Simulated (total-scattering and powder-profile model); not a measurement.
# A simulated diffractometer scan of EuRhGe₃

EuRhGe₃, tetragonal, space group I4mm (No. 107), with a = 4.410 Å and c = 10.070 Å (computed by DFT). The scan is simulated, not measured: kinematic lines for Cu Kα₁ and Kα₂ radiation, an instrument's peak width, crystallites of 25 nm and a microstrain of 0.05 %, a background and counting noise; each point is the mean of eight steps.

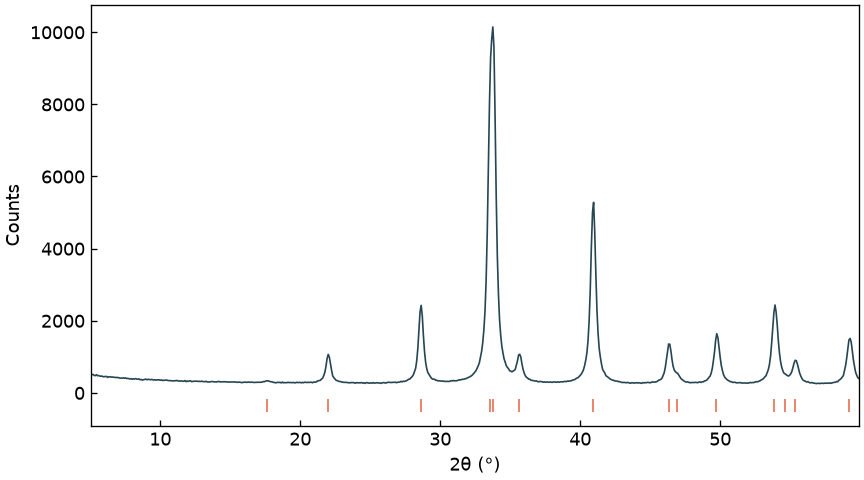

The ticks mark the lines that reach 0.4 % of the strongest. Of the 11 that reach 3 % of the strongest, ten form maxima of their own and one merges with a neighbour. The highest peak, at 33.76°, is made mainly by two lines that merge: (112) and (103). Kα₂ sets a second peak of half the height beside each line, 0.16° higher for (220) at 59.2°, where a line is 0.45° wide, so that the two merge.
